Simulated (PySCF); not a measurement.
**How the numerical set-up moves the result for SiSn (triplet)**

Which parts of the numerical set-up matter for SiSn (triplet)? Each run edits the base script.

Method: each script names its method and basis; program: PySCF 2.14.0.

7 further runs of the same task are left out: 1 for a known fault of the program, 6 that didn't finish.

**1. Starting geometry**

SiSn (triplet): 2 atoms, charge 0, spin multiplicity 3.

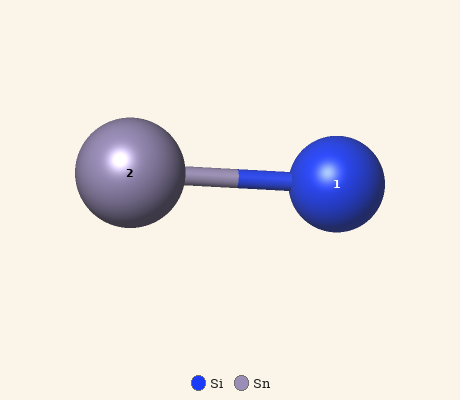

Start geometry, drawn with silicon blue, tin purple; atoms are numbered from 1 in the order of the file.

**2. The run that the others are compared with**

File input.py:

```python
from pyscf import gto, dft
from pyscf.geomopt.geometric_solver import optimize

mol = gto.M(
    atom='Si 0 0 0; Sn 0 0 2.219',
    basis='lanl2dz',
    ecp={'Si': 'lanl2dz', 'Sn': 'lanl2dz'},
    charge=0,
    spin=2,
    verbose=4,
)
mf = dft.UKS(mol, xc='m06l')
mf = mf.newton()
mf.kernel()
g = mf.nuc_grad_method()
g.grid_response = True
mol_eq = optimize(g.as_scanner(), maxsteps=30)
print('optimised geometry (angstrom)')
print(mol_eq.tostring('raw'))
print('orbital energies (hartree):', [e[max(0, n-3):n+3].round(4) for e, n in zip(mf.mo_energy, mol.nelec)])
```

Launch:

```
> OMP_NUM_THREADS=1 python input.py
```

The log of this run is left out.

It gives: at the starting geometry E(SCF) = -7.128875 Eh, 4 macro-iterations, ⟨S²⟩ = 2.011, optimised bond 2.451 Å in 5 steps; the optimisation lowers the energy by 0.395 eV.

The triplet is typed in the script; nothing here shows that it is the ground state.

**3. Integration grid (20, 50)**

Variant 1 changes integration grid: default → (20, 50).

Changes to input.py since step 2:

```diff
@@ -12,2 +12,3 @@
 mf = dft.UKS(mol, xc='m06l')
+mf.grids.atom_grid = (20, 50)
 mf = mf.newton()
```

Launch:

```
> OMP_NUM_THREADS=1 python input.py
```

The program printed:

```text
PySCF version 2.14.0

[INPUT] verbose = 4
[INPUT] num. atoms = 2
[INPUT] num. electrons = 8
[INPUT] charge = 0
[INPUT] spin (= nelec alpha-beta = 2S) = 2
[INPUT] symmetry False subgroup None
[INPUT] Mole.unit = angstrom
[INPUT] Symbol           X                Y                Z      unit          X                Y                Z       unit  Magmom
[INPUT]  1 Si     0.000000000000   0.000000000000   0.000000000000 AA    0.000000000000   0.000000000000   0.000000000000 Bohr   0.0
[INPUT]  2 Sn     0.000000000000   0.000000000000   2.219000000000 AA    0.000000000000   0.000000000000   4.193302270410 Bohr   0.0

nuclear repulsion = 3.81560855102298
number of shells = 8
number of NR pGTOs = 24
number of NR cGTOs = 16
basis = lanl2dz
ecp = {'Si': 'lanl2dz', 'Sn': 'lanl2dz'}

******** <class 'pyscf.soscf.newton_ah.SecondOrderUKS'> ********
method = SecondOrderUKS
initial guess = minao
damping factor = 0
level_shift factor = 0
DIIS = <class 'pyscf.scf.diis.CDIIS'>
diis_start_cycle = 1
diis_space = 8
diis_damp = 0
SCF conv_tol = 1e-09
SCF conv_tol_grad = None
SCF max_cycles = 50
direct_scf = True
direct_scf_tol = 1e-13
number electrons alpha = 5  beta = 3
XC library pyscf.dft.libxc version 7.0.0
    S. Lehtola, C. Steigemann, M. J.T. Oliveira, and M. A.L. Marques.,  SoftwareX 7, 1–5 (2018)
XC functionals = m06l
    Y. Zhao and D. G. Truhlar.,  J. Chem. Phys. 125, 194101 (2006)
    Y. Zhao and D. G. Truhlar.,  J. Chem. Phys. 125, 194101 (2006)
    Y. Zhao and D. G. Truhlar.,  Theor. Chem. Acc. 120, 215 (2008)
radial grids:
    Treutler-Ahlrichs [JCP 102, 346 (1995); DOI:10.1063/1.469408] (M4) radial grids

becke partition: Becke, JCP 88, 2547 (1988); DOI:10.1063/1.454033
pruning grids: <function nwchem_prune>
grids dens level: 3
symmetrized grids: False
atomic radii adjust function: <function treutler_atomic_radii_adjust>
User specified grid scheme (20, 50)
small_rho_cutoff = 0
******** <class 'pyscf.dft.uks.UKS'> Newton solver flags ********
SCF tol = 1e-09
conv_tol_grad = None
max. SCF cycles = 50
direct_scf = True
direct_scf_tol = 1e-13
max_cycle_inner = 12
max_stepsize = 0.05
ah_start_tol = 1e+09
ah_level_shift = 0
ah_conv_tol = 1e-12
ah_lindep = 1e-14
ah_start_cycle = 1
ah_max_cycle = 40
ah_grad_trust_region = 2.5
kf_interval = 4
kf_trust_region = 5
canonicalization = True
Set conv_tol_grad to 3.16228e-05
tot grids = 2504
[... the frontier-level lines of each cycle are left out ...]

Initial guess E= -7.0332406342033  |g|= 0.252495
macro= 0  E= -7.11786313804901  delta_E= -0.0846225  |g|= 0.0471274  4 KF 22 JK
macro= 1  E= -7.12327239460104  delta_E= -0.00540926  |g|= 0.0216286  4 KF 23 JK
macro= 2  E= -7.12549926133537  delta_E= -0.00222687  |g|= 0.0216928  2 KF 7 JK
macro= 3  E= -7.12575849605644  delta_E= -0.000259235  |g|= 0.000759821  2 KF 9 JK
macro= 4  E= -7.12575848551835  delta_E= 1.05381e-08  |g|= 5.61715e-05  1 KF 9 JK
macro= 5  E= -7.12575848551845  delta_E= -9.59233e-14  |g|= 6.466e-06  1 KF 2 JK
Canonicalize SCF orbitals
macro X = 6  E=-7.12575848551845  |g|= 6.466e-06  total 15 KF 79 JK

converged SCF energy = -7.12575848551845  <S^2> = 2.0048161  2S+1 = 3.003209
Create scanner for <class 'pyscf.grad.uks.Gradients'>
Create scanner for <class 'pyscf.soscf.newton_ah.SecondOrderUKS'>
input.py

Current date and time:

#|     Arguments passed to driver run_optimizer():      |#
logIni                    <dir>
maxiter                   30
----------------------------------------------------------
Custom engine selected.
Bonds will be generated from interatomic distances less than 1.20 times sum of covalent radii
6 internal coordinates being used (instead of 6 Cartesians)
Internal coordinate system (atoms numbered from 1):
Distance 1-2
Translation-X 1-2
Translation-Y 1-2
Translation-Z 1-2
Rotation-A 1-2
Rotation-B 1-2
Rotation-C 1-2
> ===== Optimization Info: ====
> Job type: Energy minimization
> Maximum number of optimization cycles: 30
> Initial / maximum trust radius (Angstrom): 0.100 / 0.300
> Convergence Criteria:
> Will converge when all 5 criteria are reached:
>  |Delta-E| < 1.00e-06
>  RMS-Grad  < 3.00e-04
>  Max-Grad  < 4.50e-04
>  RMS-Disp  < 1.20e-03
>  Max-Disp  < 1.80e-03
> === End Optimization Info ===

Geometry optimization cycle 1
Cartesian coordinates (Angstrom)
 Atom        New coordinates             dX        dY        dZ
  Si   0.000000   0.000000   0.000000    0.000000  0.000000  0.000000
  Sn   0.000000   0.000000   2.219000    0.000000  0.000000  0.000000

WARN: Mole.unit (angstrom) is changed to Bohr

New geometry
   1 Si     0.000000000000   0.000000000000   0.000000000000 AA    0.000000000000   0.000000000000   0.000000000000 Bohr
   2 Sn     0.000000000000   0.000000000000   2.219000000000 AA    0.000000000000   0.000000000000   4.193302270410 Bohr

******** <class 'pyscf.scf.hf.SecondOrderUKS_Scanner'> ********
method = SecondOrderUKS_Scanner
initial guess = minao
damping factor = 0
level_shift factor = 0
DIIS = <class 'pyscf.scf.diis.CDIIS'>
diis_start_cycle = 1
diis_space = 8
diis_damp = 0
SCF conv_tol = 1e-09
SCF conv_tol_grad = None
SCF max_cycles = 50
direct_scf = True
direct_scf_tol = 1e-13
number electrons alpha = 5  beta = 3
XC library pyscf.dft.libxc version 7.0.0
    S. Lehtola, C. Steigemann, M. J.T. Oliveira, and M. A.L. Marques.,  SoftwareX 7, 1–5 (2018)
XC functionals = m06l
    Y. Zhao and D. G. Truhlar.,  J. Chem. Phys. 125, 194101 (2006)
    Y. Zhao and D. G. Truhlar.,  J. Chem. Phys. 125, 194101 (2006)
    Y. Zhao and D. G. Truhlar.,  Theor. Chem. Acc. 120, 215 (2008)
radial grids:
    Treutler-Ahlrichs [JCP 102, 346 (1995); DOI:10.1063/1.469408] (M4) radial grids

becke partition: Becke, JCP 88, 2547 (1988); DOI:10.1063/1.454033
pruning grids: <function nwchem_prune>
grids dens level: 3
symmetrized grids: False
atomic radii adjust function: <function treutler_atomic_radii_adjust>
User specified grid scheme (20, 50)
small_rho_cutoff = 0
******** <class 'pyscf.dft.uks.UKS'> Newton solver flags ********
SCF tol = 1e-09
conv_tol_grad = None
max. SCF cycles = 50
direct_scf = True
direct_scf_tol = 1e-13
max_cycle_inner = 12
max_stepsize = 0.05
ah_start_tol = 1e+09
ah_level_shift = 0
ah_conv_tol = 1e-12
ah_lindep = 1e-14
ah_start_cycle = 1
ah_max_cycle = 40
ah_grad_trust_region = 2.5
kf_interval = 4
kf_trust_region = 5
canonicalization = True
Set conv_tol_grad to 3.16228e-05
tot grids = 2504
Initial guess E= -7.12522087426675  |g|= 0.0159359
macro= 0  E= -7.12575849104464  delta_E= -0.000537617  |g|= 4.28744e-05  3 KF 11 JK
macro= 1  E= -7.12575849107336  delta_E= -2.87219e-11  |g|= 6.67649e-06  1 KF 2 JK
Canonicalize SCF orbitals
macro X = 2  E=-7.12575849107336  |g|= 6.67649e-06  total 5 KF 16 JK

[... 163 lines left out ...]

converged SCF energy = -7.13890193493392  <S^2> = 2.0072501  2S+1 = 3.0048295

******** <class 'pyscf.grad.rhf.Gradients_Scanner'> for <class 'pyscf.scf.hf.SecondOrderUKS_Scanner'> ********
unit = Eh/Bohr
grid_response = True
--------------- SecondOrderUKS_Scanner gradients ---------------
         x                y                z
0 Si     0.0000000342     0.0000000403     0.0003771986
1 Sn    -0.0000000342    -0.0000000403    -0.0003771986
----------------------------------------------
cycle 3: E = -7.13890193493  dE = -6.83551e-06  norm(grad) = 0.000533439
Step    2 : Displace = 1.711e-03/1.711e-03 (rms/max) Trust = 1.414e-01 (+) Grad = 3.772e-04/3.772e-04 (rms/max) E (change) = -7.1389019349 (-6.836e-06) Quality = 1.840
Hessian Eigenvalues: 5.00000e-02 5.00000e-02 5.00000e-02 ... 5.00000e-02 5.00000e-02 1.19409e-01

Geometry optimization cycle 4
Cartesian coordinates (Angstrom)
 Atom        New coordinates             dX        dY        dZ
  Si  -0.000002  -0.000005  -0.108367   -0.000001 -0.000002 -0.000836
  Sn   0.000002   0.000005   2.327367    0.000001  0.000002  0.000836
New geometry
   1 Si    -0.000002381450  -0.000004919362  -0.108367111785 AA   -0.000004500289  -0.000009296248  -0.204784162184 Bohr
   2 Sn     0.000002381450   0.000004919362   2.327367111785 AA    0.000004500289   0.000009296248   4.398086432594 Bohr

******** <class 'pyscf.scf.hf.SecondOrderUKS_Scanner'> ********
method = SecondOrderUKS_Scanner
initial guess = minao
damping factor = 0
level_shift factor = 0
DIIS = <class 'pyscf.scf.diis.CDIIS'>
diis_start_cycle = 1
diis_space = 8
diis_damp = 0
SCF conv_tol = 1e-09
SCF conv_tol_grad = None
SCF max_cycles = 50
direct_scf = True
direct_scf_tol = 1e-13
number electrons alpha = 5  beta = 3
XC library pyscf.dft.libxc version 7.0.0
    S. Lehtola, C. Steigemann, M. J.T. Oliveira, and M. A.L. Marques.,  SoftwareX 7, 1–5 (2018)
XC functionals = m06l
    Y. Zhao and D. G. Truhlar.,  J. Chem. Phys. 125, 194101 (2006)
    Y. Zhao and D. G. Truhlar.,  J. Chem. Phys. 125, 194101 (2006)
    Y. Zhao and D. G. Truhlar.,  Theor. Chem. Acc. 120, 215 (2008)
radial grids:
    Treutler-Ahlrichs [JCP 102, 346 (1995); DOI:10.1063/1.469408] (M4) radial grids

becke partition: Becke, JCP 88, 2547 (1988); DOI:10.1063/1.454033
pruning grids: <function nwchem_prune>
grids dens level: 3
symmetrized grids: False
atomic radii adjust function: <function treutler_atomic_radii_adjust>
User specified grid scheme (20, 50)
small_rho_cutoff = 0
******** <class 'pyscf.dft.uks.UKS'> Newton solver flags ********
SCF tol = 1e-09
conv_tol_grad = None
max. SCF cycles = 50
direct_scf = True
direct_scf_tol = 1e-13
max_cycle_inner = 12
max_stepsize = 0.05
ah_start_tol = 1e+09
ah_level_shift = 0
ah_conv_tol = 1e-12
ah_lindep = 1e-14
ah_start_cycle = 1
ah_max_cycle = 40
ah_grad_trust_region = 2.5
kf_interval = 4
kf_trust_region = 5
canonicalization = True
Set conv_tol_grad to 3.16228e-05
tot grids = 2504
Initial guess E= -7.13802296693818  |g|= 0.0202596
macro= 0  E= -7.13889858147966  delta_E= -0.000875615  |g|= 6.56366e-05  4 KF 20 JK
macro= 1  E= -7.13890344709241  delta_E= -4.86561e-06  |g|= 0.00018771  2 KF 12 JK
macro= 2  E= -7.13890345850077  delta_E= -1.14084e-08  |g|= 3.22362e-05  1 KF 6 JK
macro= 3  E= -7.13890345850079  delta_E= -2.30926e-14  |g|= 9.88954e-06  1 KF 2 JK
Canonicalize SCF orbitals
macro X = 4  E=-7.13890345850079  |g|= 9.88954e-06  total 9 KF 45 JK

converged SCF energy = -7.13890345850079  <S^2> = 2.0072722  2S+1 = 3.0048442

******** <class 'pyscf.grad.rhf.Gradients_Scanner'> for <class 'pyscf.scf.hf.SecondOrderUKS_Scanner'> ********
unit = Eh/Bohr
grid_response = True
--------------- SecondOrderUKS_Scanner gradients ---------------
         x                y                z
0 Si     0.0000001099     0.0000003286     0.0000029806
1 Sn    -0.0000001099    -0.0000003286    -0.0000029806
----------------------------------------------
cycle 4: E = -7.1389034585  dE = -1.52357e-06  norm(grad) = 4.2436e-06
Step    3 : Displace = 8.358e-04/8.358e-04 (rms/max) Trust = 2.000e-01 (+) Grad = 3.001e-06/3.001e-06 (rms/max) E (change) = -7.1389034585 (-1.524e-06) Quality = 2.557
Hessian Eigenvalues: 4.99993e-02 5.00000e-02 5.00000e-02 ... 5.00000e-02 5.00000e-02 1.18467e-01

Geometry optimization cycle 5
Cartesian coordinates (Angstrom)
 Atom        New coordinates             dX        dY        dZ
  Si  -0.000005  -0.000014  -0.108374   -0.000003 -0.000009 -0.000007
  Sn   0.000005   0.000014   2.327374    0.000003  0.000009  0.000007
New geometry
   1 Si    -0.000005472202  -0.000014159317  -0.108373778467 AA   -0.000010340963  -0.000026757231  -0.204796760387 Bohr
   2 Sn     0.000005472202   0.000014159317   2.327373778467 AA    0.000010340963   0.000026757231   4.398099030797 Bohr

******** <class 'pyscf.scf.hf.SecondOrderUKS_Scanner'> ********
method = SecondOrderUKS_Scanner
initial guess = minao
damping factor = 0
level_shift factor = 0
DIIS = <class 'pyscf.scf.diis.CDIIS'>
diis_start_cycle = 1
diis_space = 8
diis_damp = 0
SCF conv_tol = 1e-09
SCF conv_tol_grad = None
SCF max_cycles = 50
direct_scf = True
direct_scf_tol = 1e-13
number electrons alpha = 5  beta = 3
XC library pyscf.dft.libxc version 7.0.0
    S. Lehtola, C. Steigemann, M. J.T. Oliveira, and M. A.L. Marques.,  SoftwareX 7, 1–5 (2018)
XC functionals = m06l
    Y. Zhao and D. G. Truhlar.,  J. Chem. Phys. 125, 194101 (2006)
    Y. Zhao and D. G. Truhlar.,  J. Chem. Phys. 125, 194101 (2006)
    Y. Zhao and D. G. Truhlar.,  Theor. Chem. Acc. 120, 215 (2008)
radial grids:
    Treutler-Ahlrichs [JCP 102, 346 (1995); DOI:10.1063/1.469408] (M4) radial grids

becke partition: Becke, JCP 88, 2547 (1988); DOI:10.1063/1.454033
pruning grids: <function nwchem_prune>
grids dens level: 3
symmetrized grids: False
atomic radii adjust function: <function treutler_atomic_radii_adjust>
User specified grid scheme (20, 50)
small_rho_cutoff = 0
******** <class 'pyscf.dft.uks.UKS'> Newton solver flags ********
SCF tol = 1e-09
conv_tol_grad = None
max. SCF cycles = 50
direct_scf = True
direct_scf_tol = 1e-13
max_cycle_inner = 12
max_stepsize = 0.05
ah_start_tol = 1e+09
ah_level_shift = 0
ah_conv_tol = 1e-12
ah_lindep = 1e-14
ah_start_cycle = 1
ah_max_cycle = 40
ah_grad_trust_region = 2.5
kf_interval = 4
kf_trust_region = 5
canonicalization = True
Set conv_tol_grad to 3.16228e-05
tot grids = 2504
Initial guess E= -7.13802224590731  |g|= 0.020261
macro= 0  E= -7.1389034642221  delta_E= -0.000881218  |g|= 0.000169794  3 KF 13 JK
macro= 1  E= -7.13890346674491  delta_E= -2.52281e-09  |g|= 1.64164e-05  1 KF 7 JK
macro= 2  E= -7.13890346674492  delta_E= -1.59872e-14  |g|= 7.21071e-06  1 KF 2 JK
Canonicalize SCF orbitals
macro X = 3  E=-7.13890346674492  |g|= 7.21071e-06  total 6 KF 26 JK

converged SCF energy = -7.13890346674492  <S^2> = 2.0073022  2S+1 = 3.0048642

******** <class 'pyscf.grad.rhf.Gradients_Scanner'> for <class 'pyscf.scf.hf.SecondOrderUKS_Scanner'> ********
unit = Eh/Bohr
grid_response = True
--------------- SecondOrderUKS_Scanner gradients ---------------
         x                y                z
0 Si     0.0000000516     0.0000002635     0.0000008502
1 Sn    -0.0000000516    -0.0000002635    -0.0000008502
----------------------------------------------
cycle 5: E = -7.13890346674  dE = -8.24413e-09  norm(grad) = 1.26088e-06
Step    4 : Displace = 6.667e-06/6.667e-06 (rms/max) Trust = 2.828e-01 (+) Grad = 8.916e-07/8.916e-07 (rms/max) E (change) = -7.1389034667 (-8.244e-09) Quality = 187.664
Hessian Eigenvalues: 4.99993e-02 5.00000e-02 5.00000e-02 ... 5.00000e-02 5.00000e-02 1.18467e-01
Converged! =D

    #| If this code has benefited your research, please support us by citing: |#
    #| Wang, L.-P.; Song, C.C. (2016) "Geometry optimization made simple with |#
    #| translation and rotation coordinates", J. Chem, Phys. 144, 214108.     |#
    #|                                     |#
optimised geometry (angstrom)
Si         -0.00000547       -0.00001416       -0.10837378
Sn          0.00000547        0.00001416        2.32737378
orbital energies (hartree): [array([-0.2197, -0.2119, -0.2011, -0.0948, -0.0792,  0.0504]), array([-0.4805, -0.2973, -0.1797, -0.1859, -0.166 , -0.0709])]
```

Wall time 5.6 s (1 thread of Arm Neoverse N1, shared host).

The integration grid ((20, 50)) was meant as a poor choice, so the numbers below may not describe SiSn (triplet) as the base run means it. Result: at the starting geometry E(SCF) = -7.125758 Eh (+0.0848 eV from the base), 6 macro-iterations, ⟨S²⟩ = 2.005, optimised bond 2.436 Å in 5 steps; the optimisation lowers the energy by 0.358 eV.

Step by step:

```csv
step,energy from step 1 (hartree)
1,0.000000
2,-0.013137
3,-0.013143
4,-0.013145
5,-0.013145
```

The bond:

```csv
bond,before (Å),after (Å),change (Å)
Si1–Sn2,2.219,2.436,+0.217
```

(Part 1 of 2 ends here.)
